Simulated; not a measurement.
# CH2B (doublet): B2PLYP, RPA-PBE over a scan of the scale of all distances, cc-pVDZ

How well do these functionals follow the top wave-function level for CH2B (doublet) over a scan of the scale of all distances?

Method: cc-pVDZ, all electrons in the functionals, frozen cores in the correlation of double hybrids and RPA; program: unnamed code, Gaussian basis.

The runs, in order: B2PLYP, RPA-PBE, at 0.878; 1.000; 1.119; 1.277; 1.481; 1.747; 2.039; 2.401.

18 further runs of the same task are left out: 1 for a known fault of the program, 1 for a mislabelled method, 13 that didn't finish, 3 set aside as unsound or not needed.

### Step 1. The geometry

The geometry derives from a PBE0/def2-TZVP stationary point (not a proven minimum). All distances are scaled together.

4 atoms, charge 0, spin multiplicity 2.

Atoms are counted from 1 here; the program's logs count them from 0.

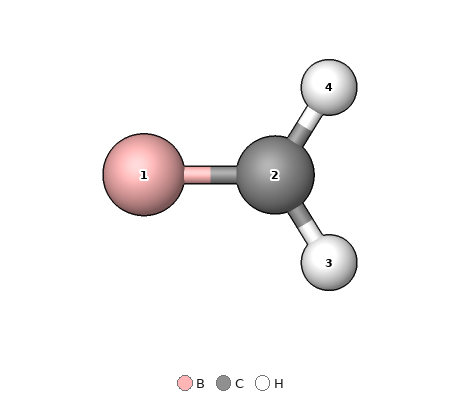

The geometry (boron pink, carbon grey, hydrogen white); atoms are numbered from 1 in the order of the file.

Coordinates:

```
B     0.0000    0.0000    0.8265
C     0.0000    0.0000   -0.5553
H     0.0000   -0.9252   -1.1237
H     0.0000    0.9252   -1.1237
```

No dispersion term is added.

The geometry shown and the zero of energy belong to the point 1.000. The yardstick, UCCSDT(Q), and other wave-function levels (R restricted, U unrestricted, valence and pair active spaces) come from earlier runs.

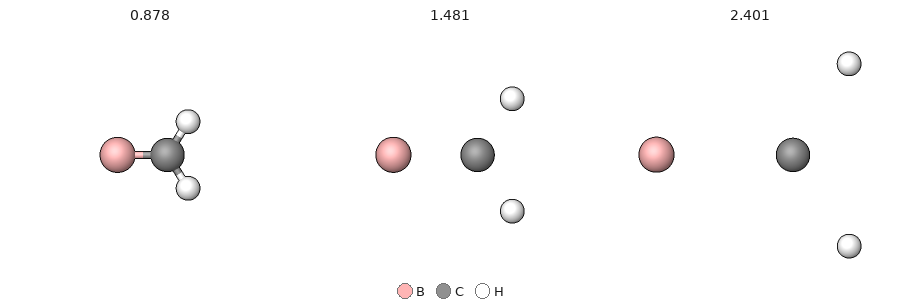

Three points of the scan; sticks are drawn by distance.

### Step 2. B2PLYP, 0.878

The input, in.yaml:

```yaml
crystal:
  periodic: [false, false, false]
  atoms:
    - {symbol: B, position_ang: [0.000000, 0.000000, 0.725668]}
    - {symbol: C, position_ang: [0.000000, 0.000000, -0.487592]}
    - {symbol: H, position_ang: [0.000000, -0.812289, -0.986603]}
    - {symbol: H, position_ang: [0.000000, 0.812289, -0.986603]}
basis:
  gaussian: {orbitals: cc-pVDZ}
magnetization: {spin_polarized: true, initial_magnetization: 1}
hamiltonian: {xc: {name: B2PLYP}}
correlation: {electrons: outside_noble_gas}
```

On the command line:

```bash
> dft run in.yaml --threads 1 --pin off --events-out ev --progress --plain --max-ram 2393MiB
```

What it wrote:

```text
Functional definition: B2PLYP
  name "B2PLYP"
  cite "Grimme, J. Chem. Phys. 124, 034108 (2006) doi:10.1063/1.2148954"
  cite "Becke, Phys. Rev. A 38, 3098 (1988) doi:10.1103/PhysRevA.38.3098"
  cite "Lee, Yang & Parr, Phys. Rev. B 37, 785 (1988) doi:10.1103/PhysRevB.37.785"
  parameter a = 0.53
  parameter c = 0.27
  exchange = (1 - a)*b88_x + a*exact_x
  correlation = (1 - c)*lyp_c + c*(mp2_os + mp2_ss)
350 factors; integrals over basis functions are off by at most 6.2e-4 eV
mean field evaluation 1: about -1730.5958 eV, gradient 3.3e1 eV
mean field evaluation 2: about -1730.5965 eV, gradient 3.3e1 eV
mean field evaluation 4: about -1735.7134 eV, gradient 2.4e0 eV
mean field evaluation 8: about -1735.7741 eV, gradient 1.3e-1 eV
mean field evaluation 16: about -1735.7748 eV, gradient 1.0e-5 eV
mean field -1735.77484103 eV, -63.7885488573 hartree, gradient 2.5e-6 eV, S^2 0.760073; 0 other end points of the search recorded, 0 dependent functions left out
2 core orbitals not correlated: weight in the atoms' cores, before any rotation towards them, 1.000 or more for the frozen orbitals, at most 0.000 for the correlated occupied ones
reference -1735.77495003 eV, -63.7885528630 hartree; 5, 4 occupied and 31, 32 virtual orbitals, 350 factors
second order -5.97017384 eV of doubles, -0.00000000 eV of singles
Total energy: -1737.38689697 eV, -63.8477908203 hartree
```

It took 0.81 s on 1 thread of Arm Neoverse V1, shared host.

From the report: ⟨S²⟩ of the determinant 0.760 (pure doublet: 0.75).

### Step 3. B2PLYP, 1.000

The input, in.yaml:

```yaml
crystal:
  periodic: [false, false, false]
  atoms:
    - {symbol: B, position_ang: [0.000000, 0.000000, 0.826501]}
    - {symbol: C, position_ang: [0.000000, 0.000000, -0.555344]}
    - {symbol: H, position_ang: [0.000000, -0.925158, -1.123694]}
    - {symbol: H, position_ang: [0.000000, 0.925158, -1.123694]}
basis:
  gaussian: {orbitals: cc-pVDZ}
magnetization: {spin_polarized: true, initial_magnetization: 1}
hamiltonian: {xc: {name: B2PLYP}}
correlation: {electrons: outside_noble_gas}
```

The command is unchanged.

What it wrote, cut to the lines that bear on the results:

```text
Functional definition: B2PLYP
  name "B2PLYP"
  cite "Grimme, J. Chem. Phys. 124, 034108 (2006) doi:10.1063/1.2148954"
  cite "Becke, Phys. Rev. A 38, 3098 (1988) doi:10.1103/PhysRevA.38.3098"
  cite "Lee, Yang & Parr, Phys. Rev. B 37, 785 (1988) doi:10.1103/PhysRevB.37.785"
[...]
350 factors; integrals over basis functions are off by at most 9.2e-4 eV
[...]
mean field -1737.71464532 eV, -63.8598353501 hartree, gradient 1.6e-6 eV, S^2 0.775808; 4 other end points of the search recorded, 0 dependent functions left out
2 core orbitals not correlated: weight in the atoms' cores, before any rotation towards them, 1.000 or more for the frozen orbitals, at most 0.000 for the correlated occupied ones
reference -1737.71475738 eV, -63.8598394685 hartree; 5, 4 occupied and 31, 32 virtual orbitals, 350 factors
second order -6.36102389 eV of doubles, -0.00000000 eV of singles
Total energy: -1739.43223383 eV, -63.9229555639 hartree
```

It took 2.4 s on 1 thread of Arm Neoverse V1, shared host.

From the report: ⟨S²⟩ of the determinant 0.776 (pure doublet: 0.75).

### Step 4. B2PLYP, 1.119

The input, in.yaml:

```yaml
crystal:
  periodic: [false, false, false]
  atoms:
    - {symbol: B, position_ang: [0.000000, 0.000000, 0.924855]}
    - {symbol: C, position_ang: [0.000000, 0.000000, -0.621430]}
    - {symbol: H, position_ang: [0.000000, -1.035252, -1.257414]}
    - {symbol: H, position_ang: [0.000000, 1.035252, -1.257414]}
basis:
  gaussian: {orbitals: cc-pVDZ}
magnetization: {spin_polarized: true, initial_magnetization: 1}
hamiltonian: {xc: {name: B2PLYP}}
correlation: {electrons: outside_noble_gas}
```

Launched as before.

What it wrote, cut to the lines that bear on the results:

```text
Functional definition: B2PLYP
  name "B2PLYP"
  cite "Grimme, J. Chem. Phys. 124, 034108 (2006) doi:10.1063/1.2148954"
  cite "Becke, Phys. Rev. A 38, 3098 (1988) doi:10.1103/PhysRevA.38.3098"
  cite "Lee, Yang & Parr, Phys. Rev. B 37, 785 (1988) doi:10.1103/PhysRevB.37.785"
[...]
352 factors; integrals over basis functions are off by at most 1.5e-3 eV
[...]
mean field -1736.82625212 eV, -63.8271875021 hartree, gradient 7.7e-7 eV, S^2 0.884517; 14 other end points of the search recorded, 0 dependent functions left out
2 core orbitals not correlated: weight in the atoms' cores, before any rotation towards them, 1.000 or more for the frozen orbitals, at most 0.000 for the correlated occupied ones
reference -1736.82636619 eV, -63.8271916942 hartree; 5, 4 occupied and 31, 32 virtual orbitals, 352 factors
second order -5.92519571 eV of doubles, -0.00000000 eV of singles
Total energy: -1738.42616903 eV, -63.8859833643 hartree
```

Run time: 4.2 s. Hardware: 1 thread of Arm Neoverse V1, shared host.

From the report: ⟨S²⟩ of the determinant 0.885 (pure doublet: 0.75).

From 1.000: +23.2 kcal/mol.

### Step 5. B2PLYP, 1.277

The input, in.yaml:

```yaml
crystal:
  periodic: [false, false, false]
  atoms:
    - {symbol: B, position_ang: [0.000000, 0.000000, 1.055442]}
    - {symbol: C, position_ang: [0.000000, 0.000000, -0.709174]}
    - {symbol: H, position_ang: [0.000000, -1.181427, -1.434957]}
    - {symbol: H, position_ang: [0.000000, 1.181427, -1.434957]}
basis:
  gaussian: {orbitals: cc-pVDZ}
magnetization: {spin_polarized: true, initial_magnetization: 1}
hamiltonian: {xc: {name: B2PLYP}}
correlation: {electrons: outside_noble_gas}
```

Same command.

What it wrote, cut to the lines that bear on the results:

```text
Functional definition: B2PLYP
  name "B2PLYP"
  cite "Grimme, J. Chem. Phys. 124, 034108 (2006) doi:10.1063/1.2148954"
  cite "Becke, Phys. Rev. A 38, 3098 (1988) doi:10.1103/PhysRevA.38.3098"
  cite "Lee, Yang & Parr, Phys. Rev. B 37, 785 (1988) doi:10.1103/PhysRevB.37.785"
[...]
354 factors; integrals over basis functions are off by at most 9.7e-4 eV
[...]
mean field -1734.88738678 eV, -63.7559355152 hartree, gradient 2.5e-6 eV, S^2 0.788962; 6 other end points of the search recorded, 0 dependent functions left out
2 core orbitals not correlated: weight in the atoms' cores, before any rotation towards them, 1.000 or more for the frozen orbitals, at most 0.000 for the correlated occupied ones
reference -1734.88750098 eV, -63.7559397121 hartree; 5, 4 occupied and 31, 32 virtual orbitals, 354 factors
second order -6.30947036 eV of doubles, -0.00000000 eV of singles
Total energy: -1736.59105798 eV, -63.8185442771 hartree
```

Wall time 2.8 s (1 thread of Arm Neoverse V1, shared host).

From the report: ⟨S²⟩ of the determinant 0.789 (pure doublet: 0.75).

From 1.000: +65.5 kcal/mol.

### Step 6. B2PLYP, 1.481

The input, in.yaml:

```yaml
crystal:
  periodic: [false, false, false]
  atoms:
    - {symbol: B, position_ang: [0.000000, 0.000000, 1.224048]}
    - {symbol: C, position_ang: [0.000000, 0.000000, -0.822464]}
    - {symbol: H, position_ang: [0.000000, -1.370159, -1.664191]}
    - {symbol: H, position_ang: [0.000000, 1.370159, -1.664191]}
basis:
  gaussian: {orbitals: cc-pVDZ}
magnetization: {spin_polarized: true, initial_magnetization: 1}
hamiltonian: {xc: {name: B2PLYP}}
correlation: {electrons: outside_noble_gas}
```

Launched as before.

What it wrote, cut to the lines that bear on the results:

```text
Functional definition: B2PLYP
  name "B2PLYP"
  cite "Grimme, J. Chem. Phys. 124, 034108 (2006) doi:10.1063/1.2148954"
  cite "Becke, Phys. Rev. A 38, 3098 (1988) doi:10.1103/PhysRevA.38.3098"
  cite "Lee, Yang & Parr, Phys. Rev. B 37, 785 (1988) doi:10.1103/PhysRevB.37.785"
[...]
358 factors; integrals over basis functions are off by at most 1.3e-3 eV
[...]
mean field -1731.64404824 eV, -63.6367450222 hartree, gradient 9.4e-6 eV, S^2 0.784077; 6 other end points of the search recorded, 0 dependent functions left out
2 core orbitals not correlated: weight in the atoms' cores, before any rotation towards them, 1.000 or more for the frozen orbitals, at most 0.000 for the correlated occupied ones
reference -1731.64417533 eV, -63.6367496926 hartree; 5, 4 occupied and 31, 32 virtual orbitals, 358 factors
second order -6.89085504 eV of doubles, -0.00000000 eV of singles
Total energy: -1733.50470619 eV, -63.7051229406 hartree
```

It took 1.8 s on 1 thread of Arm Neoverse V1, shared host.

From the report: ⟨S²⟩ of the determinant 0.784 (pure doublet: 0.75).

From 1.000: +136.7 kcal/mol.

### Step 7. B2PLYP, 1.747

The input, in.yaml:

```yaml
crystal:
  periodic: [false, false, false]
  atoms:
    - {symbol: B, position_ang: [0.000000, 0.000000, 1.443897]}
    - {symbol: C, position_ang: [0.000000, 0.000000, -0.970186]}
    - {symbol: H, position_ang: [0.000000, -1.616251, -1.963093]}
    - {symbol: H, position_ang: [0.000000, 1.616251, -1.963093]}
basis:
  gaussian: {orbitals: cc-pVDZ}
magnetization: {spin_polarized: true, initial_magnetization: 1}
hamiltonian: {xc: {name: B2PLYP}}
correlation: {electrons: outside_noble_gas}
```

Launched as before.

What it wrote, cut to the lines that bear on the results:

```text
Functional definition: B2PLYP
  name "B2PLYP"
  cite "Grimme, J. Chem. Phys. 124, 034108 (2006) doi:10.1063/1.2148954"
  cite "Becke, Phys. Rev. A 38, 3098 (1988) doi:10.1103/PhysRevA.38.3098"
  cite "Lee, Yang & Parr, Phys. Rev. B 37, 785 (1988) doi:10.1103/PhysRevB.37.785"
[...]
356 factors; integrals over basis functions are off by at most 1.1e-3 eV
[...]
mean field -1728.19121564 eV, -63.5098557648 hartree, gradient 2.8e-6 eV, S^2 1.591230; 13 other end points of the search recorded, 0 dependent functions left out
2 core orbitals not correlated: weight in the atoms' cores, before any rotation towards them, 1.000 or more for the frozen orbitals, at most 0.000 for the correlated occupied ones
reference -1728.19137190 eV, -63.5098615073 hartree; 5, 4 occupied and 31, 32 virtual orbitals, 356 factors
second order -5.74581810 eV of doubles, -0.00000000 eV of singles
Total energy: -1729.74274279 eV, -63.5668733358 hartree
```

Run time: 6.5 s. Hardware: 1 thread of Arm Neoverse V1, shared host.

From the report: ⟨S²⟩ of the determinant 1.591 (pure doublet: 0.75). The determinant is far from a pure spin state, so its energy mixes those of several spin states (harmless only where they are near-degenerate, as at dissociation).

From 1.000: +223.4 kcal/mol.

### Step 8. B2PLYP, 2.039

The input, in.yaml:

```yaml
crystal:
  periodic: [false, false, false]
  atoms:
    - {symbol: B, position_ang: [0.000000, 0.000000, 1.685236]}
    - {symbol: C, position_ang: [0.000000, 0.000000, -1.132346]}
    - {symbol: H, position_ang: [0.000000, -1.886397, -2.291212]}
    - {symbol: H, position_ang: [0.000000, 1.886397, -2.291212]}
basis:
  gaussian: {orbitals: cc-pVDZ}
magnetization: {spin_polarized: true, initial_magnetization: 1}
hamiltonian: {xc: {name: B2PLYP}}
correlation: {electrons: outside_noble_gas}
```

Launched as before.

What it wrote, cut to the lines that bear on the results:

```text
Functional definition: B2PLYP
  name "B2PLYP"
  cite "Grimme, J. Chem. Phys. 124, 034108 (2006) doi:10.1063/1.2148954"
  cite "Becke, Phys. Rev. A 38, 3098 (1988) doi:10.1103/PhysRevA.38.3098"
  cite "Lee, Yang & Parr, Phys. Rev. B 37, 785 (1988) doi:10.1103/PhysRevB.37.785"
[...]
350 factors; integrals over basis functions are off by at most 1.0e-3 eV
[...]
mean field -1726.56384224 eV, -63.4500508952 hartree, gradient 1.8e-6 eV, S^2 2.338252; 20 other end points of the search recorded, 0 dependent functions left out
2 core orbitals not correlated: weight in the atoms' cores, before any rotation towards them, 1.000 or more for the frozen orbitals, at most 0.000 for the correlated occupied ones
reference -1726.56401190 eV, -63.4500571300 hartree; 5, 4 occupied and 31, 32 virtual orbitals, 350 factors
second order -4.06252021 eV of doubles, -0.00000000 eV of singles
Total energy: -1727.66089235 eV, -63.4903667434 hartree
```

It took 10 s on 1 thread of Arm Neoverse V1, shared host.

From the report: ⟨S²⟩ of the determinant 2.338 (pure doublet: 0.75). The determinant is far from a pure spin state, so its energy mixes those of several spin states (harmless only where they are near-degenerate, as at dissociation).

From 1.000: +271.5 kcal/mol.

### Step 9. B2PLYP, 2.401

The input, in.yaml:

```yaml
crystal:
  periodic: [false, false, false]
  atoms:
    - {symbol: B, position_ang: [0.000000, 0.000000, 1.984429]}
    - {symbol: C, position_ang: [0.000000, 0.000000, -1.333381]}
    - {symbol: H, position_ang: [0.000000, -2.221304, -2.697989]}
    - {symbol: H, position_ang: [0.000000, 2.221304, -2.697989]}
basis:
  gaussian: {orbitals: cc-pVDZ}
magnetization: {spin_polarized: true, initial_magnetization: 1}
hamiltonian: {xc: {name: B2PLYP}}
correlation: {electrons: outside_noble_gas}
```

The command is unchanged.

What it wrote, cut to the lines that bear on the results:

```text
Functional definition: B2PLYP
  name "B2PLYP"
  cite "Grimme, J. Chem. Phys. 124, 034108 (2006) doi:10.1063/1.2148954"
  cite "Becke, Phys. Rev. A 38, 3098 (1988) doi:10.1103/PhysRevA.38.3098"
  cite "Lee, Yang & Parr, Phys. Rev. B 37, 785 (1988) doi:10.1103/PhysRevB.37.785"
[...]
354 factors; integrals over basis functions are off by at most 4.2e-4 eV
[...]
mean field -1725.88407502 eV, -63.4250699109 hartree, gradient 2.3e-6 eV, S^2 2.626733; 22 other end points of the search recorded, 0 dependent functions left out
2 core orbitals not correlated: weight in the atoms' cores, before any rotation towards them, 1.000 or more for the frozen orbitals, at most 0.000 for the correlated occupied ones
reference -1725.88426162 eV, -63.4250767681 hartree; 5, 4 occupied and 31, 32 virtual orbitals, 354 factors
second order -3.37488674 eV of doubles, -0.00000000 eV of singles
Total energy: -1726.79548104 eV, -63.4585634641 hartree
```

Wall time 17 s (1 thread of Arm Neoverse V1, shared host).

From the report: ⟨S²⟩ of the determinant 2.627 (pure doublet: 0.75). The determinant is far from a pure spin state, so its energy mixes those of several spin states (harmless only where they are near-degenerate, as at dissociation).

From 1.000: +291.4 kcal/mol.

### Step 10. RPA-PBE, 0.878

The input, in.yaml:

```yaml
crystal:
  periodic: [false, false, false]
  atoms:
    - {symbol: B, position_ang: [0.000000, 0.000000, 0.725668]}
    - {symbol: C, position_ang: [0.000000, 0.000000, -0.487592]}
    - {symbol: H, position_ang: [0.000000, -0.812289, -0.986603]}
    - {symbol: H, position_ang: [0.000000, 0.812289, -0.986603]}
basis:
  gaussian: {orbitals: cc-pVDZ}
magnetization: {spin_polarized: true, initial_magnetization: 1}
hamiltonian: {xc: {name: PBE}}
correlation: {method: rpa, electrons: outside_noble_gas}
```

Same command.

What it wrote, cut to the lines that bear on the results:

```text
Functional definition: PBE
  name "PBE"
  cite "Perdew, Burke & Ernzerhof, Phys. Rev. Lett. 77, 3865 (1996) doi:10.1103/PhysRevLett.77.3865"
  parent pbe
[...]
350 factors; integrals over basis functions are off by at most 6.2e-4 eV
[...]
mean field -1736.70043281 eV, -63.8225637278 hartree, gradient 1.1e-6 eV, S^2 0.756758; 2 other end points of the search recorded, 0 dependent functions left out
2 core orbitals not correlated: weight in the atoms' cores, before any rotation towards them, 1.000 or more for the frozen orbitals, at most 0.000 for the correlated occupied ones
reference -1727.91231398 eV, -63.4996063177 hartree; 5, 4 occupied and 31, 32 virtual orbitals, 350 factors
Total energy: -1736.57424234 eV, -63.8179263139 hartree
```

Wall time 1.5 s (1 thread of Arm Neoverse V1, shared host).

From the report: ⟨S²⟩ of the determinant 0.757 (pure doublet: 0.75).

### Step 11. RPA-PBE, 1.000

The input, in.yaml:

```yaml
crystal:
  periodic: [false, false, false]
  atoms:
    - {symbol: B, position_ang: [0.000000, 0.000000, 0.826501]}
    - {symbol: C, position_ang: [0.000000, 0.000000, -0.555344]}
    - {symbol: H, position_ang: [0.000000, -0.925158, -1.123694]}
    - {symbol: H, position_ang: [0.000000, 0.925158, -1.123694]}
basis:
  gaussian: {orbitals: cc-pVDZ}
magnetization: {spin_polarized: true, initial_magnetization: 1}
hamiltonian: {xc: {name: PBE}}
correlation: {method: rpa, electrons: outside_noble_gas}
```

Same command.

What it wrote, cut to the lines that bear on the results:

```text
Functional definition: PBE
  name "PBE"
  cite "Perdew, Burke & Ernzerhof, Phys. Rev. Lett. 77, 3865 (1996) doi:10.1103/PhysRevLett.77.3865"
  parent pbe
[...]
350 factors; integrals over basis functions are off by at most 9.2e-4 eV
[...]
mean field -1738.81977633 eV, -63.9004481658 hartree, gradient 4.3e-7 eV, S^2 0.761188; 7 other end points of the search recorded, 0 dependent functions left out
2 core orbitals not correlated: weight in the atoms' cores, before any rotation towards them, 1.000 or more for the frozen orbitals, at most 0.000 for the correlated occupied ones
reference -1729.80254062 eV, -63.5690708656 hartree; 5, 4 occupied and 31, 32 virtual orbitals, 350 factors
Total energy: -1738.98213429 eV, -63.9064147106 hartree
```

Wall time 2.7 s (1 thread of Arm Neoverse V1, shared host).

From the report: ⟨S²⟩ of the determinant 0.761 (pure doublet: 0.75).

### Step 12. RPA-PBE, 1.119

The input, in.yaml:

```yaml
crystal:
  periodic: [false, false, false]
  atoms:
    - {symbol: B, position_ang: [0.000000, 0.000000, 0.924855]}
    - {symbol: C, position_ang: [0.000000, 0.000000, -0.621430]}
    - {symbol: H, position_ang: [0.000000, -1.035252, -1.257414]}
    - {symbol: H, position_ang: [0.000000, 1.035252, -1.257414]}
basis:
  gaussian: {orbitals: cc-pVDZ}
magnetization: {spin_polarized: true, initial_magnetization: 1}
hamiltonian: {xc: {name: PBE}}
correlation: {method: rpa, electrons: outside_noble_gas}
```

Same command.

What it wrote, cut to the lines that bear on the results:

```text
Functional definition: PBE
  name "PBE"
  cite "Perdew, Burke & Ernzerhof, Phys. Rev. Lett. 77, 3865 (1996) doi:10.1103/PhysRevLett.77.3865"
  parent pbe
[...]
352 factors; integrals over basis functions are off by at most 1.5e-3 eV
[...]
mean field -1738.11129759 eV, -63.8744120523 hartree, gradient 3.8e-6 eV, S^2 0.769731; 8 other end points of the search recorded, 0 dependent functions left out
2 core orbitals not correlated: weight in the atoms' cores, before any rotation towards them, 1.000 or more for the frozen orbitals, at most 0.000 for the correlated occupied ones
reference -1728.70942551 eV, -63.5288996261 hartree; 5, 4 occupied and 31, 32 virtual orbitals, 352 factors
Total energy: -1738.44644133 eV, -63.8867283576 hartree
```

It took 3.6 s on 1 thread of Arm Neoverse V1, shared host.

From the report: ⟨S²⟩ of the determinant 0.770 (pure doublet: 0.75).

From 1.000: +12.4 kcal/mol.

### Step 13. RPA-PBE, 1.277

The input, in.yaml:

```yaml
crystal:
  periodic: [false, false, false]
  atoms:
    - {symbol: B, position_ang: [0.000000, 0.000000, 1.055442]}
    - {symbol: C, position_ang: [0.000000, 0.000000, -0.709174]}
    - {symbol: H, position_ang: [0.000000, -1.181427, -1.434957]}
    - {symbol: H, position_ang: [0.000000, 1.181427, -1.434957]}
basis:
  gaussian: {orbitals: cc-pVDZ}
magnetization: {spin_polarized: true, initial_magnetization: 1}
hamiltonian: {xc: {name: PBE}}
correlation: {method: rpa, electrons: outside_noble_gas}
```

Same command.

What it wrote, cut to the lines that bear on the results:

```text
Functional definition: PBE
  name "PBE"
  cite "Perdew, Burke & Ernzerhof, Phys. Rev. Lett. 77, 3865 (1996) doi:10.1103/PhysRevLett.77.3865"
  parent pbe
[...]
354 factors; integrals over basis functions are off by at most 9.7e-4 eV
[...]
mean field -1736.07861298 eV, -63.7997122706 hartree, gradient 6.1e-6 eV, S^2 0.755660; 7 other end points of the search recorded, 0 dependent functions left out
2 core orbitals not correlated: weight in the atoms' cores, before any rotation towards them, 1.000 or more for the frozen orbitals, at most 0.000 for the correlated occupied ones
reference -1726.87986251 eV, -63.4616644261 hartree; 5, 4 occupied and 31, 32 virtual orbitals, 354 factors
Total energy: -1736.82183812 eV, -63.8270252909 hartree
```

Run time: 3.5 s. Hardware: 1 thread of Arm Neoverse V1, shared host.

From the report: ⟨S²⟩ of the determinant 0.756 (pure doublet: 0.75).

From 1.000: +49.8 kcal/mol.

(Part 1 of 2 ends here.)
